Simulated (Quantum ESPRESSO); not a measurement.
# The band structure of GaN

GaN (space group F4̄3m, No. 216), a = 4.507 Å. The plot shows bands calculated in Quantum ESPRESSO with the PBE functional (a plane-wave cutoff of 1415 eV). Dots are the computed points. Zero is the top of the valence band.

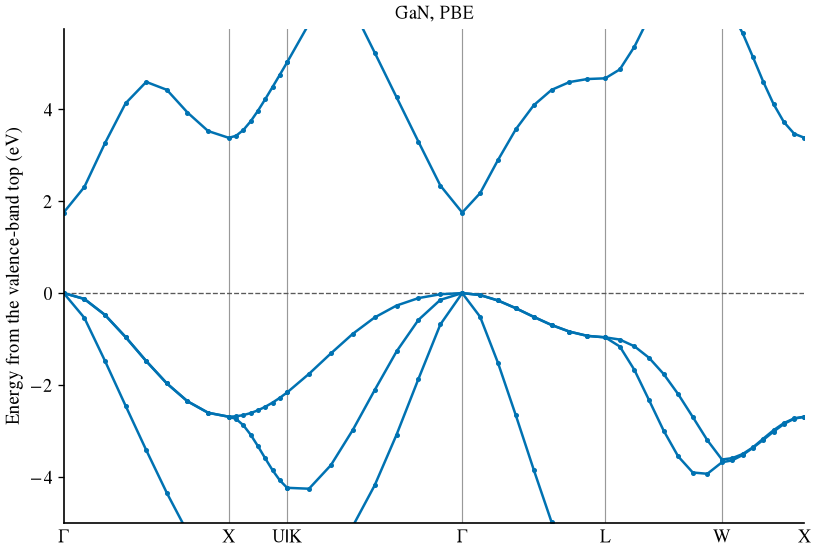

Both band edges lie at Γ on this path. The gap is 1.75 eV and direct on this path, to within 0.01 eV. PBE as a rule gives too small a gap, so the measured one is probably larger.

| point | highest filled (eV) | lowest empty (eV) | difference (eV) |
| --- | --- | --- | --- |
| Γ | 0.00 | 1.75 | 1.75 |
| X | −2.69 | 3.38 | 6.07 |
| U | −2.16 | 5.02 | 7.19 |
| K | −2.16 | 5.02 | 7.19 |
| L | −0.96 | 4.67 | 5.64 |
| W | −3.62 | 6.23 | 9.86 |

Some of these levels lie outside the frame of the plot.

Measured cost of this study's runs, whether or not they are used above (Quantum ESPRESSO's pw.x, PBE, GaN, 2 atoms, cutoff 104 Ry), all on 4 MPI ranks of Arm Neoverse V1, shared host:

| run | k-mesh | wall time |
| --- | --- | --- |
| SCF | 8×8×8 | 7.3 s |
| bands at fixed density | – | 3.2 s |

Each time is that of one step. Some steps read the files of earlier runs, which need not all be listed here.

[This study's Quantum ESPRESSO runs used version 7.5.]
